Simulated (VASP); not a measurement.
# BaZrO3 with PBE + D3(BJ): from relaxation to properties

How well does PBE + D3(BJ) reproduce what experiment finds for BaZrO3? The cell is relaxed first, and properties follow on it. The steps: relaxing cell and atoms (PBE + D3(BJ)), second relaxation, density, ELF and potential (PBE + D3(BJ)), band structure (PBE + D3(BJ)), total and projected DOS (PBE + D3(BJ)), zone-centre phonons (PBE + D3(BJ)), field gradients at the nuclei (PBE + D3(BJ)), optical spectrum (PBE + D3(BJ)) and a single point (PBE + D3(BJ)), changed input. The start is a cell from a database of measured crystal structures.

Method: PBE with D3(BJ); plane waves and PAW (Ba_sv, Zr_sv, O), in VASP 6.6.1.

Experimental background.

“Excitation-Dependent Photoluminescence of BaZrO3:Eu3+ Crystals” (2022, pmc:9457899) reports for BaZrO3, cubic perovskite, by XRD Rietveld refinement (undoped submicron crystals from molten salt synthesis): lattice constant a (a, undoped) 4.1947 ± 0.0002 Å [submicron molten-salt powder; measurement temperature not stated].

Most raw output is cut from this account.

### 1. Set-up

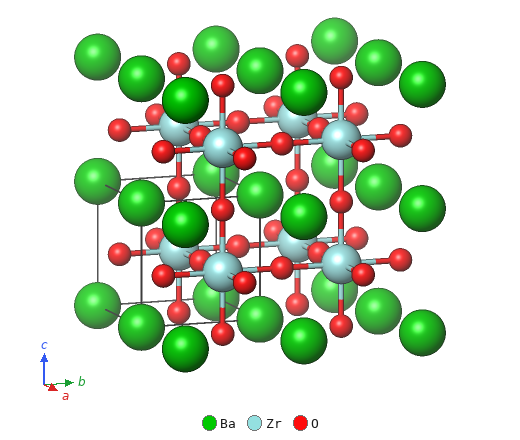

The cell as given, slightly off an axis (barium green, zirconium light teal, oxygen red). 2×2×2 cells are drawn. Some periodic images of atoms are drawn too.

As a file:

```
Ba Zr O
1.0
     4.19134    0.00000    0.00000
     0.00000    4.19134    0.00000
     0.00000    0.00000    4.19134
Ba Zr O
1 1 3
Direct
  0.00000 0.00000 0.00000
  0.50000 0.50000 0.50000
  0.00000 0.50000 0.50000
  0.50000 0.00000 0.50000
  0.50000 0.50000 0.00000
```

### 2. Relaxing cell and atoms (PBE + D3(BJ))

The start need not lie at this functional's minimum. ISIF = 3 frees volume, shape and positions, and EDIFFG sets the threshold on forces and stress at which the search stops. PBE, the usual starting point, adds the gradient of the density. A dispersion term adds the long-range attraction that semilocal functionals lack. D3 with Becke-Johnson damping keeps a finite attraction at short range.

The input, INCAR:

```
SYSTEM = BaZrO3
PREC = Accurate
ENCUT = 520
EDIFF = 1E-06
NELM = 100
ISMEAR = 0
SIGMA = 0.05
LREAL = .FALSE.
ALGO = Normal
GGA = PE
IVDW = 12
NBANDS = 26
LASPH = .TRUE.
LORBIT = 11
LWAVE = .FALSE.
LCHARG = .FALSE.
KPAR = 4
IBRION = 2
NSW = 60
ISIF = 3
EDIFFG = -0.01
```

The input, POSCAR:

```
BaZrO3
1.0
    4.1913400000      0.0000000000      0.0000000000
    0.0000000000      4.1913400000      0.0000000000
    0.0000000000      0.0000000000      4.1913400000
Ba Zr O
1 1 3
Direct
    0.0000000000      0.0000000000      0.0000000000
    0.5000000000      0.5000000000      0.5000000000
    0.0000000000      0.5000000000      0.5000000000
    0.5000000000      0.0000000000      0.5000000000
    0.5000000000      0.5000000000      0.0000000000
```

The input, KPOINTS:

```
Automatic mesh
0
Gamma
5 5 5
0 0 0
```

The projector-augmented-wave data sets are Ba_sv, Zr_sv and O (PBE family, release 64).

Started as:

```sh
> mpirun -np 4 vasp_std
```

It took 40 s on 4 MPI ranks of AMD EPYC 7R13 (Zen 3), shared host; peak memory 0.71 GiB.

The gap is read on the k-mesh alone, so it is an upper bound where the band edges lie off the mesh. Harder data sets than Ba_sv exist (the GW ones), and pressures, volumes and forces can shift noticeably with them. The run keeps the 48 symmetry operations of its start, so it cannot find a distortion of lower symmetry.

Step by step:

```csv
step,energy less that of the first step (eV),largest force (eV/Å),pressure (GPa),volume (Å³)
1,0.0000,0.0000,2.37,73.63
2,0.0019,0.0000,-2.51,75.97
3,-0.0079,0.0000,0.00,74.73
```

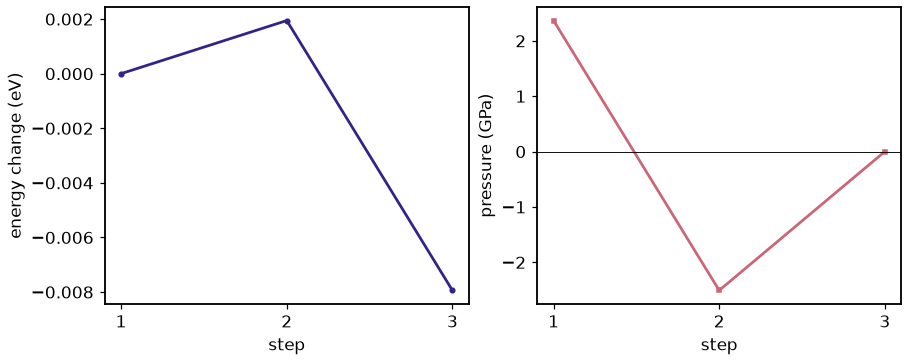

Energy and pressure along the relaxation.

```csv
"conventional cell, symmetrised",before,after,change
a (Å),4.191,4.212,+0.5 %
b (Å),4.191,4.212,+0.5 %
c (Å),4.191,4.212,+0.5 %
volume (Å³/atom),14.73,14.95,+1.5 %
```

The relaxed structure:

```
Ba Zr O
1.0
     4.21202    0.00000    0.00000
     0.00000    4.21202    0.00000
     0.00000    0.00000    4.21202
Ba Zr O
1 1 3
Direct
  0.00000 0.00000 0.00000
  0.50000 0.50000 0.50000
  0.00000 0.50000 0.50000
  0.50000 0.00000 0.50000
  0.50000 0.50000 0.00000
```

A gap read on the k-mesh alone can miss the band edges.

This step gave:

```
electrons                       : 40
bands                           : 26
irreducible k-points            : 10
symmetry operations             : 48
free energy (TOTEN)             : -42.92 eV
Fermi energy                    : 3.866 eV
pressure                        : -2.60e-5 GPa
metallic                        : no
valence top at k                : 0.4, 0.4, 0.4
conduction bottom at k          : 0, 0, 0
least direct gap at k           : 0, 0, 0
SCF cycles over all ionic steps : 32
gap on the k-mesh               : 3.258 eV
least direct gap on the k-mesh  : 3.396 eV
```

It ends with forces that vanish by symmetry and a pressure of 0.00 GPa. The volume lies +1.5 % from that of the database's start.

### 3. Second relaxation

The basis stayed that of the start cell while the cell moved. A rerun from the cell reached resets it; the error of the finite cutoff stays.

INCAR is that of step 2.

Edit POSCAR of step 2 so:

```diff
@@ -2,5 +2,5 @@
 1.0
-    4.1913400000      0.0000000000      0.0000000000
-    0.0000000000      4.1913400000      0.0000000000
-    0.0000000000      0.0000000000      4.1913400000
+    4.2120241836      0.0000000000      0.0000000000
+    0.0000000000      4.2120241836      0.0000000000
+    0.0000000000      0.0000000000      4.2120241836
 Ba Zr O
```

KPOINTS is that of step 2.

Started as:

```sh
> mpirun -np 4 vasp_std
```

Run time: 17 s. Hardware: 4 MPI ranks; peak memory 0.68 GiB.

Little changed from the start: no atom moved by 0.005 Å and no cell edge by 0.1 %.

Numbers from this step:

- Fermi energy: 3.864 eV
- pressure: -0.005 GPa
- SCF cycles over all ionic steps: 14

It ends with forces that vanish by symmetry and a pressure of -0.01 GPa. The volume moved by under 0.01 %: the run met its threshold at the first step.

### 4. Density, ELF and potential (PBE + D3(BJ))

The relaxed cell gets a fresh self-consistent run, on a basis set for its own volume, to fix the density and to check the remaining stress.

Edit INCAR of step 3 so:

```diff
@@ -15,7 +15,5 @@
 LWAVE = .FALSE.
-LCHARG = .FALSE.
-KPAR = 4
-IBRION = 2
-NSW = 60
-ISIF = 3
-EDIFFG = -0.01
+LCHARG = .TRUE.
+ISIF = 2
+LELF = .TRUE.
+LVHAR = .TRUE.
```

POSCAR is that of step 3.

KPOINTS is that of step 3.

Started as:

```sh
> mpirun -np 4 vasp_std
```

It took 16 s on 4 MPI ranks; peak memory 0.45 GiB.

Numbers from this step:

```yaml
scf_cycles: 14
bands: 28
fermi_energy: 3.865 eV
pressure: -0.009941 GPa
gap_on_the_k_mesh: 3.257 eV
```

Valence electrons inside each PAW sphere by angular momentum. Sphere charges, by row:

```csv
atom,s (e),p (e),d (e),tot (e)
Ba1,2.001,5.633,0.263,7.897
Zr2,2.196,6.082,1.411,9.689
O3,1.561,3.48,0,5.041
O4,1.561,3.48,0,5.041
O5,1.561,3.48,0,5.041
```

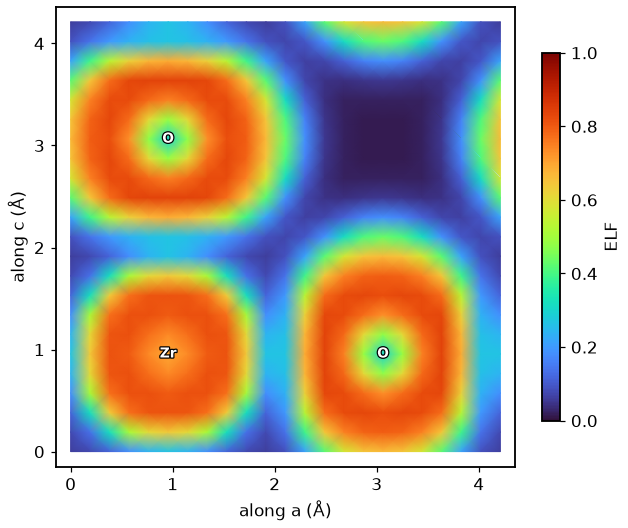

ELF in the ac plane at fractional y = 0.500, with atoms of Zr and O within 0.2 Å of it. It is the smooth field of the valence electrons, not physical close to the nuclei. The map starts off the cell's origin, so that atoms lie inside it.

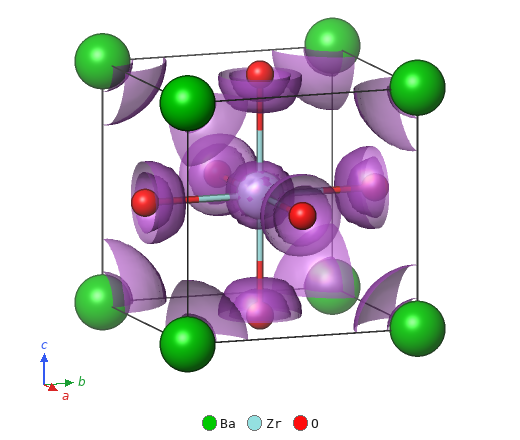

Surface of ELF = 0.81.

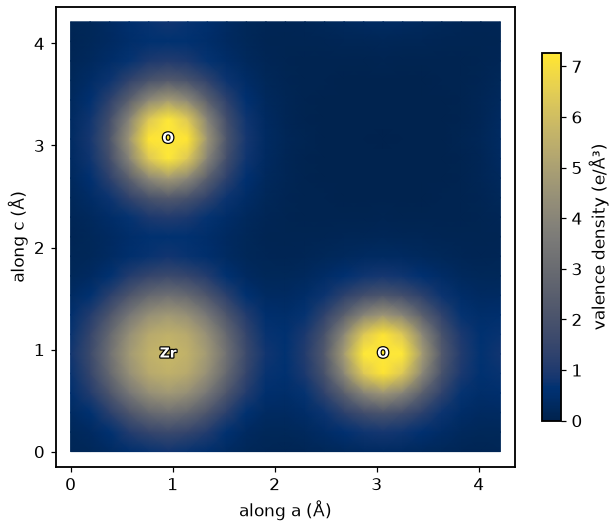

Valence density in the ac plane at fractional y = 0.500, with atoms of Zr and O within 0.2 Å of it. It is the smooth field of the valence electrons, not physical close to the nuclei. The map starts off the cell's origin, so that atoms lie inside it.

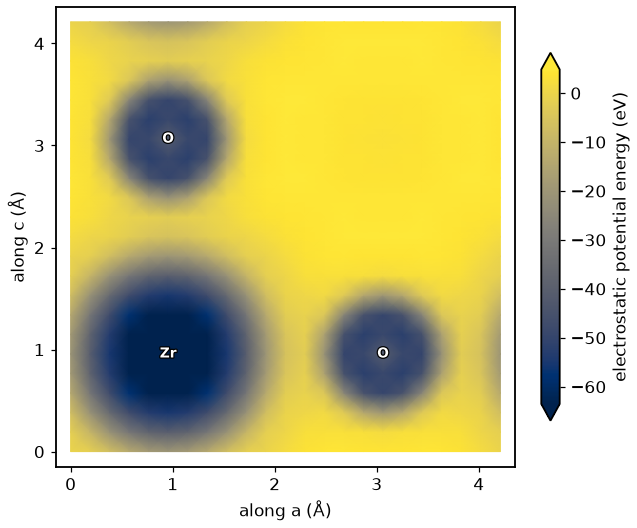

Electrostatic potential energy in the ac plane at fractional y = 0.500, with atoms of Zr and O within 0.2 Å of it. With pseudopotentials it is smooth inside the atoms' cores, unlike the true potential. The map starts off the cell's origin, so that atoms lie inside it.

In this run the pressure is -0.01 GPa, small enough to go on.

### 5. Band structure (PBE + D3(BJ))

The mesh alone shows little of the dispersion and can miss band extrema, so KPOINTS_OPT adds a path through the symmetry points after the self-consistent cycle.

The input, INCAR:

```
SYSTEM = BaZrO3
PREC = Accurate
ENCUT = 520
EDIFF = 1E-06
NELM = 100
ISMEAR = 0
SIGMA = 0.05
LREAL = .FALSE.
ALGO = Normal
GGA = PE
IVDW = 12
NBANDS = 35
LASPH = .TRUE.
LORBIT = 11
LWAVE = .FALSE.
LCHARG = .FALSE.
KPAR = 4
```

POSCAR is that of step 4.

KPOINTS is that of step 4.

The input, KPOINTS_OPT:

```
Line mode
16
Line-mode
Reciprocal
  0.00000000   0.00000000   0.00000000 GAMMA
  0.00000000   0.50000000   0.00000000 X

  0.00000000   0.50000000   0.00000000 X
  0.50000000   0.50000000   0.00000000 M

  0.50000000   0.50000000   0.00000000 M
  0.00000000   0.00000000   0.00000000 GAMMA

  0.00000000   0.00000000   0.00000000 GAMMA
  0.50000000   0.50000000   0.50000000 R

  0.50000000   0.50000000   0.50000000 R
  0.00000000   0.50000000   0.00000000 X

  0.50000000   0.50000000   0.00000000 M
  0.50000000   0.50000000   0.50000000 R
```

Started as:

```sh
> mpirun -np 4 vasp_std
```

It took 85 s on 4 MPI ranks; peak memory 0.77 GiB; 5.5 min of CPU time.

Numbers from this step:

```yaml
bands: 35
fermi_energy: 3.899 eV
pressure: -0.002471 GPa
least_gap_on_mesh_and_path: 3.156 eV
least_direct_gap_on_mesh_and_path: 3.396 eV
valence_top_at_k: 0.5, 0.5, 0.5
```

The electronic bands at the labelled points (eV, zero at the valence-band top; v1 is the highest filled band, c1 the lowest empty one):

```csv
point,v4,v3,v2,v1,c1,c2,c3,c4
Γ,-0.96,-0.24,-0.24,-0.24,3.16,3.16,3.16,4.64
X,-1.71,-1.64,-0.47,-0.47,3.59,5.61,5.61,6.38
M,-0.93,-0.93,-0.82,-0.08,5.58,5.58,6.37,6.41
Γ,-0.96,-0.24,-0.24,-0.24,3.16,3.16,3.16,4.64
R,-2.53,0.00,0.00,0.00,5.92,5.92,5.92,6.87
X,-1.71,-1.64,-0.47,-0.47,3.59,5.61,5.61,6.38
jump to M,-0.93,-0.93,-0.82,-0.08,5.58,5.58,6.37,6.41
R,-2.53,0.00,0.00,0.00,5.92,5.92,5.92,6.87
```

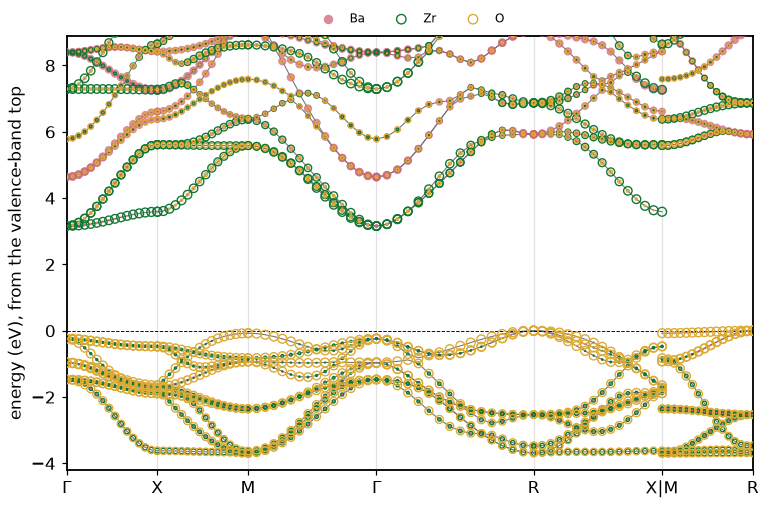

Electronic bands along the path; dots are coloured as in the legend, and their area grows with the weight.

The path lowers the gap by 0.10 eV against the mesh alone, so a band edge lies off the mesh.

The path shows an indirect gap of 3.16 eV (valence top at R, conduction bottom at Γ). The least direct gap is 3.40 eV.

### 6. Total and projected DOS (PBE + D3(BJ))

Here the states are counted by energy and projected on the atoms. The mesh is finer than in the run before.

Edit INCAR of step 5 so:

```diff
@@ -5,3 +5,3 @@
 NELM = 100
-ISMEAR = 0
+ISMEAR = -5
 SIGMA = 0.05
@@ -17 +17,2 @@
 KPAR = 4
+NEDOS = 2001
```

POSCAR is that of step 5.

The input, KPOINTS:

```
Automatic mesh
0
Gamma
7 7 7
0 0 0
```

Started as:

```sh
> mpirun -np 4 vasp_std
```

It took 31 s on 4 MPI ranks; peak memory 0.76 GiB.

This step gave:

- irreducible k-points: 20
- Fermi energy: 3.648 eV
- pressure: -0.007544 GPa
- valence top at k: 0.4286, 0.4286, 0.4286
- gap on the k-mesh: 3.211 eV
- least direct gap on the k-mesh: 3.398 eV

The density of states has structure finer than the step of the table below, so its rows give means over 1 eV, whole bins alone (the curve runs from -12.0 to 7.29 eV). Peaks (eV: height): total -10.5: 18.2, -3.5: 9.62, -2.2: 7.92, -0.8: 11.0; O p -3.5: 5.04, -2.2: 3.97, -1.3: 3.54, -0.8: 7.26; Zr d -3.5: 2.19, 5.6: 3.35; Ba d 5.9: 0.858, 7.0: 1.70; Ba p -10.5: 16.1.

States under -12.0 eV and over 7.3 eV are left out. Table of density of states by energy, zero at the valence-band top; means over each step; 7 of 8 lines; values in states/eV/cell:

```csv
energy (eV),total,O p,Zr d,Ba d,Ba p,Zr s,O s
-11,2.20,0.0225,0.00487,4.8e-4,1.91,5.4e-5,0.0343
-10,3.80,0.0193,0.00464,3.8e-4,3.40,2.8e-4,0.0714
-9,0,0,0,0,0,0,0
-8,0,0,0,0,0,0,0
-7,0,0,0,0,0,0,0
-6,0,0,0,0,0,0,0
-5,0,0,0,0,0,0,0
-4,0.523,0.274,0.119,0.00181,7.5e-4,0.0170,5.3e-4
-3,3.96,2.00,0.585,0.0364,0.0411,0.0981,0.00938
-2,5.80,3.03,0.453,0.129,0.138,0.0344,0.00831
-1,5.68,3.65,0.0982,0.0693,0.0660,0.0224,0.0156
0,2.02,1.41,0.0123,0.0179,0.0114,1.7e-4,0.00174
1,0,0,0,0,0,0,0
2,0,0,0,0,0,0,0
3,0.0424,9.3e-4,0.0261,0.00287,0,0,2.5e-6
4,1.10,0.0725,0.678,0.0538,6.4e-4,5.4e-5,0.00117
5,2.53,0.302,1.37,0.217,0.00392,2.1e-4,0.0115
6,3.26,0.375,1.22,0.673,0.00821,0.00202,0.0458
```

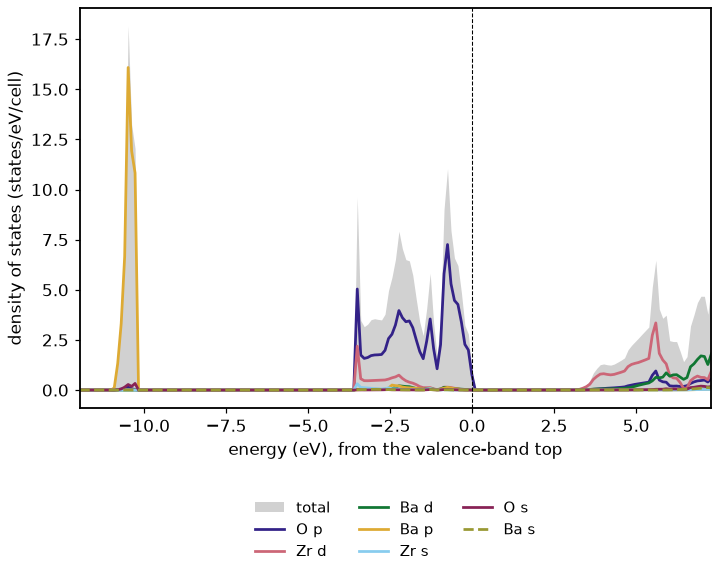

Density of states, plotted against energy.

The gap on this mesh is 3.21 eV, over the 3.16 eV of the band run, since this mesh misses a band edge. In the top eV of the valence band the largest shares in the PAW spheres are O p 67 %. The rest lies in smaller channels or between the spheres.

### 7. Zone-centre phonons (PBE + D3(BJ))

Zone-centre modes test whether the atoms sit at a minimum within this cell. IBRION = 6 takes the force constants from differences of forces between displaced cells, so the forces must be tight.

The input, INCAR:

```
SYSTEM = BaZrO3
PREC = Accurate
ENCUT = 520
EDIFF = 1E-08
NELM = 100
ISMEAR = 0
SIGMA = 0.05
LREAL = .FALSE.
ALGO = Normal
GGA = PE
IVDW = 12
NBANDS = 26
LASPH = .TRUE.
LORBIT = 11
LWAVE = .FALSE.
LCHARG = .FALSE.
KPAR = 4
IBRION = 6
NFREE = 2
POTIM = 0.015
ISIF = 2
NSW = 1
```

POSCAR is that of step 6.

The input, KPOINTS:

```
Automatic mesh
0
Gamma
5 5 5
0 0 0
```

Started as:

```sh
> mpirun -np 4 vasp_std
```

Elapsed: 1.8 min, on 4 MPI ranks; peak memory 0.9 GiB; 6.9 min of CPU time.

The last energy, forces, stress and levels in OUTCAR belong to the last displaced cell, not to the cell of POSCAR.

This step gave:

- bands: 26
- irreducible k-points: 10
- pressure of the cell: -0.003391 GPa
- largest force of the cell: 0 eV/Å

Transverse limit, no LO-TO splitting. The modes at Γ (shares of kinetic energy by element, %):

```csv
mode,frequency (cm⁻¹),symmetry,Ba %,Zr %,O %
1,-0.2,acoustic,50,33,17
2,-0.2,acoustic,50,33,17
3,-0.2,acoustic,50,33,17
4,104.7,T1u,44,11,45
5,104.7,T1u,44,11,45
6,104.7,T1u,44,11,45
7,186.4,T1u,6,55,39
8,186.4,T1u,6,55,39
9,186.4,T1u,6,55,39
10,190.0,T2u,0,0,100
11,190.0,T2u,0,0,100
12,190.0,T2u,0,0,100
13,489.1,T1u,0,1,99
14,489.1,T1u,0,1,99
15,489.1,T1u,0,1,99
```

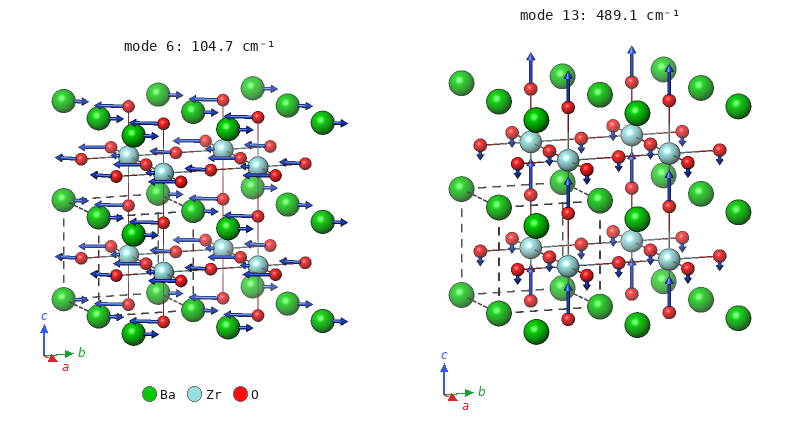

Displacement patterns of modes 6 and 13 at Γ; arrows are exaggerated. 2×2×2 cells are drawn. Some periodic images of atoms are drawn too.

The three acoustic modes lie within 0.2 cm⁻¹ of zero, and all others are real. By the characters of their eigenvectors the optical modes sort into (cm⁻¹) infrared active: T1u 105, T1u 186, T1u 489; silent: T2u 190.

### 8. Field gradients at the nuclei (PBE + D3(BJ))

Field gradients probe how far the charge around each nucleus departs from cubic symmetry; LASPH keeps the non-spherical terms inside the spheres.

Edit INCAR of step 7 so:

```diff
@@ -3,3 +3,3 @@
 ENCUT = 520
-EDIFF = 1E-08
+EDIFF = 1E-07
 NELM = 100
@@ -17,6 +17,2 @@
 KPAR = 4
-IBRION = 6
-NFREE = 2
-POTIM = 0.015
-ISIF = 2
-NSW = 1
+LEFG = .TRUE.
```

POSCAR is that of step 7.

KPOINTS is that of step 7.

Started as:

```sh
> mpirun -np 4 vasp_std
```

Wall time 7.8 s (4 MPI ranks); peak memory 0.69 GiB; 29 s of CPU time.

This step gave:

```yaml
scf_cycles: 15
fermi_energy: 3.864 eV
pressure: -0.004072 GPa
valence_top_at_k: 0.4, 0.4, 0.4
gap_on_the_k_mesh: 3.258 eV
least_direct_gap_on_the_k_mesh: 3.396 eV
```

Electric field gradients, by row:

```csv
atom,Vxx (V/Å²),Vyy (V/Å²),Vzz (V/Å²),asymmetry
Ba1,0,0,0,-
Zr2,0,0,0,-
O3,6.542,6.542,-13.08,0
O4,6.542,6.542,-13.08,0
O5,6.542,6.542,-13.08,0
```

The largest gradient, -13.08 V/Å², sits on O3 and like sites; times the quadrupole moment of a nucleus that has one, it gives the coupling that NMR and NQR see.

[end of part 1 of 2]

[Lines on the potential files, build, host, timing and source positions are cut from VASP's logs without a mark.]

[Logs are printed without paths, hosts, clocks, repeated set-up lines and the standing remarks that a program may print on its own settings, such as how far it seeks lower states.]

[Hosts, paths, dates, database ids (printed as entryN), source tags and the programs' standing remarks are cut or masked in the printed files.]

[A measured line is paired with the nearest computed mode of its activity, which favours agreement.]

[In band tables of VASP the shares of atoms and orbitals are scaled to a sum of 1 inside the atoms' spheres.]
